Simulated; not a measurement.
# Electron–phonon coupling of Al on finer and finer meshes

Aluminum (Al) in the cubic space group Fm3̄m, with a = 4.044 Å. Computed with PBE. λ is the coupling constant of electrons and phonons, and the mesh of the coupling is the one on which the scattering of electrons was summed.

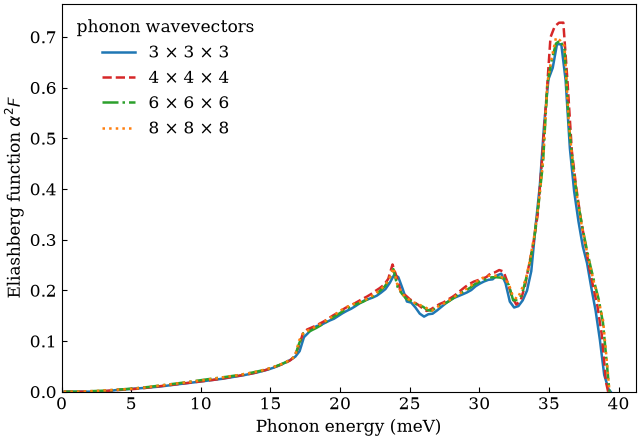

| phonon wavevectors | k-points | mesh of the coupling | λ | resistivity at 300 K (μΩ cm) |
| --- | --- | --- | --- | --- |
| 3 × 3 × 3 | 9 × 9 × 9 | 16 × 16 × 16 | 0.412 | 2.40 |
| 4 × 4 × 4 | 12 × 12 × 12 | 20 × 20 × 20 | 0.434 | 2.47 |
| 6 × 6 × 6 | 24 × 24 × 24 | 32 × 32 × 32 | 0.432 | 2.51 |
| 8 × 8 × 8 | 24 × 24 × 24 | 44 × 44 × 44 | 0.436 | 2.50 |

From the coarsest to the finest set of meshes λ goes from 0.412 to 0.436; the last step changes it by 0.9 %. The table tells which of the meshes change from run to run. Halving the mesh of the coupling within the last run changes λ by 4 %, so it is settled no better than that. How far the last value still is from that of endlessly fine meshes can't be read off these runs.

Run times and hardware (DFPT phonons and electron-phonon coupling, PBE, Al, 1 atom, cutoff 420 eV), all on 1 × NVIDIA GB200 (shared by up to 2 runs) with 16 threads of Arm Neoverse V2, shared host:

| k-mesh | q-mesh | dense mesh | wall time |
| --- | --- | --- | --- |
| 9×9×9 | 3×3×3 | 16×16×16 | 12 s |
| 12×12×12 | 4×4×4 | 20×20×20 | 19 s |
| 24×24×24 | 6×6×6 | 32×32×32 | 79 s |
| 24×24×24 | 8×8×8 | 44×44×44 | 4.4 min |
